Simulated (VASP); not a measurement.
# MoSe2: excitons from the Bethe-Salpeter equation

What does the electron-hole attraction do to the spectrum of MoSe2? The cell has space group P6_3/mmc. The start is a cell from a database of measured crystal structures.

Calculated with VASP 6.6.1; LDA, no spin polarisation; plane waves and PAW (Mo_sv, Se), in the first sound run; inputs show where later runs differ.

The database entry behind the starting cell has ideal inner coordinates that were not refined, so it need not match the best structure at ambient conditions.

## Step 1: Starting point

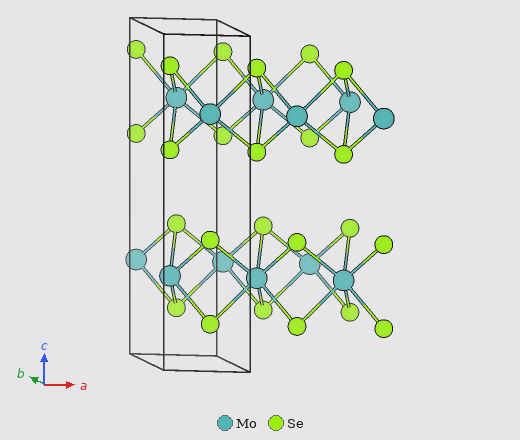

The cell as given, slightly off an axis (molybdenum teal, selenium green). 3×2×1 cells are drawn.

Structure file:

```
Mo Se
1.0
     3.28800    0.00000    0.00000
    -1.64400    2.84749    0.00000
     0.00000    0.00000   12.90000
Mo Se
2 4
Direct
  0.66667 0.33333 0.75000
  0.33333 0.66667 0.25000
  0.66667 0.33333 0.37500
  0.33333 0.66667 0.87500
  0.66667 0.33333 0.12500
  0.33333 0.66667 0.62500
```

## Step 2: Relaxation

The atoms are relaxed first inside the given cell, which is kept (ISIF = 2), since band edges depend on the positions.

Contents of INCAR:

```
SYSTEM = MoSe2
PREC = Accurate
ENCUT = 400
EDIFF = 1E-06
NELM = 100
ISMEAR = 0
SIGMA = 0.05
LREAL = .FALSE.
ALGO = Normal
GGA = CA
NBANDS = 32
LASPH = .TRUE.
LWAVE = .FALSE.
LCHARG = .FALSE.
KPAR = 8
IBRION = 2
NSW = 60
ISIF = 2
EDIFFG = -0.01
```

Contents of POSCAR:

```
MoSe2
1.0
    3.2880000000      0.0000000000      0.0000000000
   -1.6440000000      2.8474915276      0.0000000000
    0.0000000000      0.0000000000     12.9000000000
Mo Se
2 4
Direct
    0.6666666667      0.3333333333      0.7500000000
    0.3333333333      0.6666666667      0.2500000000
    0.6666666667      0.3333333333      0.3750000000
    0.3333333333      0.6666666667      0.8750000000
    0.6666666667      0.3333333333      0.1250000000
    0.3333333333      0.6666666667      0.6250000000
```

Contents of KPOINTS:

```
Automatic mesh
0
Gamma
7 7 2
0 0 0
```

PAW data sets: Mo_sv and Se (PBE family, release 64).

Command:

```
$ mpirun -np 8 vasp_std
```

The program printed:

```text
[banner, memory and clock lines left out]
running    8 mpi-ranks, on    1 nodes
 distrk:  each k-point on    1 cores,    8 groups
 distr:  one band on    1 cores,    1 groups

 POSCAR found type information on POSCAR MoSe
 POSCAR found :  2 types and       6 ions
|                                                                             |
|           W    W    AA    RRRRR   N    N  II  N    N   GGGG   !!!           |
|           W    W   A  A   R    R  NN   N  II  NN   N  G    G  !!!           |
|           W    W  A    A  R    R  N N  N  II  N N  N  G       !!!           |
|           W WW W  AAAAAA  RRRRR   N  N N  II  N  N N  G  GGG   !            |
|           WW  WW  A    A  R   R   N   NN  II  N   NN  G    G                |
|           W    W  A    A  R    R  N    N  II  N    N   GGGG   !!!           |
|                                                                             |
|     For optimal performance we recommend to set                             |
|       NCORE = 2 up to number-of-cores-per-socket                            |
|     NCORE specifies how many cores store one orbital (NPAR=cpu/NCORE).      |
|     This setting can greatly improve the performance of VASP for DFT.       |
|     The default, NCORE=1 might be grossly inefficient on modern             |
|     multi-core architectures or massively parallel machines. Do your        |
|     Unfortunately you need to use the default for GW and RPA                |
|     calculations (for HF NCORE is supported but not extensively tested      |
|     yet).                                                                   |
|                                                                             |

|                                                                             |
|               ----> ADVICE to this user running VASP <----                  |
|                                                                             |
|     You enforced a specific xc type in the INCAR file but a different       |
|     [... a line on the potential file left out ...]
|     I HOPE YOU KNOW WHAT YOU ARE DOING!                                     |
|                                                                             |

 LDA part: xc-table for (Slater(with rela. corr.)+CA(PZ))
 , standard interpolation
 POSCAR, INCAR and KPOINTS ok, starting setup
 FFT: planning ... GRIDC
 FFT: planning ... GRID_SOFT
 FFT: planning ... GRID
 WAVECAR not read
 entering main loop
       N       E                     dE             d eps       ncg     rms          rms(c)
DAV:   1     0.371262538374E+03    0.37126E+03   -0.25548E+04  1160   0.124E+03
DAV:   2    -0.276697065947E+02   -0.39893E+03   -0.38920E+03  1256   0.340E+02
DAV:   3    -0.472591968708E+02   -0.19589E+02   -0.19407E+02  1288   0.661E+01
DAV:   4    -0.476270021089E+02   -0.36781E+00   -0.36679E+00  1304   0.883E+00
DAV:   5    -0.476330190060E+02   -0.60169E-02   -0.60122E-02  1296   0.100E+00    0.294E+01
DAV:   6    -0.460701933116E+02    0.15628E+01   -0.14466E+01  1112   0.206E+01    0.778E+00
DAV:   7    -0.457134855130E+02    0.35671E+00   -0.81753E+00  1096   0.139E+01    0.739E+00
DAV:   8    -0.453587975966E+02    0.35469E+00   -0.12472E+00  1288   0.608E+00    0.185E+00
DAV:   9    -0.453582435329E+02    0.55406E-03   -0.11537E-01  1288   0.161E+00    0.918E-01
DAV:  10    -0.453544955064E+02    0.37480E-02   -0.23106E-02  1312   0.921E-01    0.115E-01
DAV:  11    -0.453545352132E+02   -0.39707E-04   -0.73336E-04  1224   0.140E-01    0.694E-02
DAV:  12    -0.453544868892E+02    0.48324E-04   -0.27683E-04  1312   0.906E-02    0.153E-02
DAV:  13    -0.453544873071E+02   -0.41784E-06   -0.20823E-05  1240   0.223E-02    0.139E-02
DAV:  14    -0.453544870321E+02    0.27492E-06   -0.41296E-06  1120   0.102E-02
   1 F= -.45354487E+02 E0= -.45354487E+02  d E =-.453545E+02
 curvature:   0.00 expect dE= 0.000E+00 dE for cont linesearch  0.000E+00
 trial: gam= 0.00000 g(F)=  0.933E-01 g(S)=  0.000E+00 ort = 0.000E+00 (trialstep = 0.100E+01)
 search vector abs. value=  0.933E-01
 bond charge predicted
       N       E                     dE             d eps       ncg     rms          rms(c)
DAV:   1    -0.453920657156E+02   -0.37578E-01   -0.41032E+00  1032   0.760E+00    0.154E+00
DAV:   2    -0.454065681081E+02   -0.14502E-01   -0.18869E-01  1176   0.163E+00    0.774E-01
DAV:   3    -0.454062889100E+02    0.27920E-03   -0.20169E-03  1248   0.218E-01    0.382E-01
DAV:   4    -0.454062640546E+02    0.24855E-04   -0.47503E-04  1280   0.106E-01    0.652E-02
DAV:   5    -0.454062381214E+02    0.25933E-04   -0.11803E-04  1224   0.560E-02    0.157E-02
DAV:   6    -0.454062342567E+02    0.38647E-05   -0.16878E-05  1112   0.185E-02    0.115E-02
DAV:   7    -0.454062341210E+02    0.13573E-06   -0.27054E-06   976   0.704E-03
   2 F= -.45406234E+02 E0= -.45406234E+02  d E =-.517471E-01
 trial-energy change:   -0.051747  1 .order   -0.052346   -0.093298   -0.011394
 step:   1.1465(harm=  1.1391)  dis= 0.03846  next Energy=   -45.407067 (dE=-0.526E-01)
 bond charge predicted
       N       E                     dE             d eps       ncg     rms          rms(c)
DAV:   1    -0.454067607880E+02   -0.52653E-03   -0.88361E-02  1032   0.111E+00    0.227E-01
DAV:   2    -0.454070695646E+02   -0.30878E-03   -0.40149E-03  1184   0.238E-01    0.109E-01
DAV:   3    -0.454070633140E+02    0.62506E-05   -0.42198E-05  1112   0.316E-02    0.555E-02
DAV:   4    -0.454070622735E+02    0.10405E-05   -0.95800E-06  1032   0.144E-02    0.423E-03
DAV:   5    -0.454070619212E+02    0.35233E-06   -0.22441E-06   824   0.757E-03
   3 F= -.45407062E+02 E0= -.45407062E+02  d E =-.525749E-01
 curvature:  -0.57 expect dE=-0.127E-07 dE for cont linesearch -0.127E-07
 trial: gam= 0.00000 g(F)=  0.224E-07 g(S)=  0.000E+00 ort =-0.458E-04 (trialstep = 0.103E+01)
 search vector abs. value=  0.225E-07
 reached required accuracy - stopping structural energy minimisation
```

The job ended after 7.6 s (8 MPI ranks of Intel Xeon 6975P-C (Granite Rapids), shared host; peak memory 1.7 GiB).

Lines that name or quote the potential files are left out of all logs, and their timing lines are given in words.

Parts of OUTCAR (step 2):

```text
ion  position               nearest neighbor table
   1  0.667  0.333  0.750-   4 2.49   6 2.49   4 2.49   6 2.49   4 2.49   6 2.49
   2  0.333  0.667  0.250-   3 2.49   5 2.49   3 2.49   5 2.49   3 2.49   5 2.49
   3  0.667  0.333  0.375-   2 2.49   2 2.49   2 2.49
   4  0.333  0.667  0.875-   1 2.49   1 2.49   1 2.49
   5  0.667  0.333  0.125-   2 2.49   2 2.49   2 2.49
   6  0.333  0.667  0.625-   1 2.49   1 2.49   1 2.49

  LATTYP: Found a hexagonal cell.
 ALAT       =     3.2880000000
 C/A-ratio  =     3.9233576642

 Subroutine GETGRP returns: Found 24 space group operations
 (whereof 12 operations were pure point group operations)

The static configuration has the point symmetry D_3d.
 The point group associated with its full space group is D_6h.

 Found     16 irreducible k-points:

   k-points           NKPTS =     16   k-points in BZ     NKDIM =     16   number of bands    NBANDS=     32

   dimension x,y,z NGX =    24 NGY =   24 NGZ =   84
   dimension x,y,z NGXF=    48 NGYF=   48 NGZF=  168

   ENCUT  =  400.0 eV  29.40 Ry    5.42 a.u.   5.36  5.36 21.04*2*pi/ulx,y,z

   NELECT =      52.0000    total number of electrons

 k-points in reciprocal lattice and weights: Automatic mesh
   0.00000000  0.00000000  0.00000000       0.010
   0.14285714  0.00000000  0.00000000       0.061
   0.28571429 -0.00000000  0.00000000       0.061
   0.42857143  0.00000000  0.00000000       0.061
   0.14285714  0.14285714  0.00000000       0.061
   0.28571429  0.14285714  0.00000000       0.122
   0.42857143  0.14285714  0.00000000       0.061
   0.28571429  0.28571429  0.00000000       0.061
   0.00000000  0.00000000  0.50000000       0.010
[...]
0.42857143  0.14285714  0.50000000       0.061
   0.28571429  0.28571429  0.50000000       0.061

 average (electrostatic) potential at core
       1 -75.2715       2 -75.2715       3 -51.8796       4 -51.8796       5 -51.8796
       6 -51.8796

 E-fermi :   6.5445

 k-point     1 :       0.0000    0.0000    0.0000
  band No.  band energies     occupation
    ...
     22       4.6252      2.00000
     23       4.6252      2.00000
     24       5.0958      2.00000
     25       5.4499      2.00000
     26       6.2384      2.00000
     27       8.6837      0.00000
     28       8.6837      0.00000
     29       8.7482      0.00000
     30       8.7482      0.00000
     31       8.8926      0.00000
    ...

 k-point     2 :       0.1429    0.0000    0.0000
  band No.  band energies     occupation
    ...
     22       4.2136      2.00000
     23       4.5879      2.00000
     24       5.1281      2.00000
     25       5.5569      2.00000
     26       5.7429      2.00000
     27       7.9876      0.00000
     28       8.1662      0.00000
     29       8.4175      0.00000
     30       8.4455      0.00000
     31       8.4687      0.00000
    ...

 k-point     3 :       0.2857   -0.0000    0.0000
  band No.  band energies     occupation
    ...
     22       4.4728      2.00000
     23       4.5721      2.00000
     24       4.7261      2.00000
     25       4.7410      2.00000
     26       4.9193      2.00000
     27       7.3623      0.00000
     28       7.8618      0.00000
     29       8.0896      0.00000
     30       8.2372      0.00000
     31       8.2789      0.00000
    ...

  Total       -2.0667579     -2.0667579     -0.7606309      0.0000000      0.0000000      0.0000000
  in kB      -27.4167657    -27.4167657    -10.0902192      0.0000000      0.0000000      0.0000000
  external PRESSURE =     -21.6412502 kB  Pullay stress =       0.0000000 kB

  energy-cutoff  :      400.00
  volume of cell :      120.78
      direct lattice vectors                 reciprocal lattice vectors
     3.288000000  0.000000000  0.000000000     0.304136253  0.175593148  0.000000000
    -1.644000000  2.847491528  0.000000000     0.000000000  0.351186295  0.000000000
     0.000000000  0.000000000 12.900000000     0.000000000  0.000000000  0.077519380

 POSITION                                       TOTAL-FORCE (eV/Angst)
 -----------------------------------------------------------------------------------
      1.64400      0.94916      9.67500         0.000000      0.000000     -0.000000
     -0.00000      1.89833      3.22500        -0.000000     -0.000000     -0.000000
      1.64400      0.94916      4.87596         0.000000      0.000000     -0.000341
     -0.00000      1.89833     11.32596        -0.000000      0.000000     -0.000341
      1.64400      0.94916      1.57404         0.000000     -0.000000      0.000341
     -0.00000      1.89833      8.02404        -0.000000     -0.000000      0.000341
 -----------------------------------------------------------------------------------
    total drift:                               -0.000000      0.000000     -0.000000

  FREE ENERGIE OF THE ION-ELECTRON SYSTEM (eV)
  ---------------------------------------------------
  free  energy   TOTEN  =       -45.4070619212 eV

  energy  without entropy=      -45.4070619212  energy(sigma->0) =      -45.40706192

 reached required accuracy - stopping structural energy minimisation

[... 3 further parts left out ...]
```

CONTCAR:

```
MoSe2
   1.00000000000000
     3.2879999999999998    0.0000000000000000    0.0000000000000000
    -1.6439999999999999    2.8474915275999999    0.0000000000000000
     0.0000000000000000    0.0000000000000000   12.9000000000000004
  Mo              Se
     2     4
Direct
     0.6666666667000030    0.3333333332999970    0.7500000000000000
     0.3333333332999970    0.6666666667000030    0.2500000000000000
     0.6666666667000030    0.3333333332999970    0.3779812663902355
     0.3333333332999970    0.6666666667000030    0.8779812663902355
     0.6666666667000030    0.3333333332999970    0.1220187336097644
     0.3333333332999970    0.6666666667000030    0.6220187336097645
```

The PAW data sets were made with PBE, though LDA sets exist; this is a small mismatch. The run keeps the 24 symmetry operations of its start, so it cannot find a distortion of lower symmetry.

Relaxation path:

```csv
step,energy less that of the first step (eV),largest force (eV/Å)
1,0.0000,0.6953
2,-0.0517,0.0849
3,-0.0526,0.0003
```

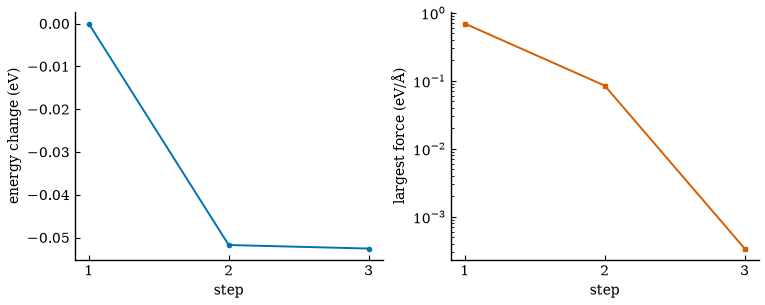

Energy and largest force along the relaxation.

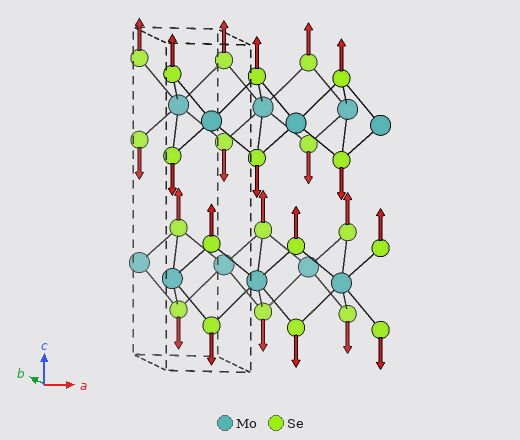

Displacements in the relaxation, exaggerated; the longest in the cell stands for 0.04 Å. 3×2×1 cells are drawn.

The atoms that moved most (Å):

```csv
atom,dx,dy,dz,length
Se4,0.000,0.000,0.038,0.038
Se6,0.000,0.000,-0.038,0.038
Se5,0.000,0.000,-0.038,0.038
Se3,0.000,0.000,0.038,0.038
```

Final coordinates:

```xyz
6
Lattice="3.2880 0.0000 0.0000 -1.6440 2.8475 0.0000 0.0000 0.0000 12.9000" Properties=species:S:1:pos:R:3 pbc="T T T"
Mo    1.6440    0.9492    9.6750
Mo    0.0000    1.8983    3.2250
Se    1.6440    0.9492    4.8760
Se    0.0000    1.8983   11.3260
Se    1.6440    0.9492    1.5740
Se    0.0000    1.8983    8.0240
```

This step gave:

```
free energy (TOTEN) : -45.41 eV
Fermi energy        : 6.545 eV
pressure            : -2.164 GPa
```

At LDA, with these data sets, the largest force is down to 3.4e-4 eV/Å.

(Part 1 of 4 ends here.)

[Lines on the potential files, build, host, timing and source positions are cut from VASP's logs without a mark.]

[Logs are printed without paths, hosts, clocks, repeated set-up lines and the standing remarks that a program may print on its own settings, such as how far it seeks lower states.]

[Hosts, paths, dates, database ids (printed as entryN), source tags and the programs' standing remarks are cut or masked in the printed files.]

[Pressures printed for these runs are not shown converged in the cutoff: they can be off by several GPa and have the wrong sign.]

[In band tables of VASP the shares of atoms and orbitals are scaled to a sum of 1 inside the atoms' spheres.]
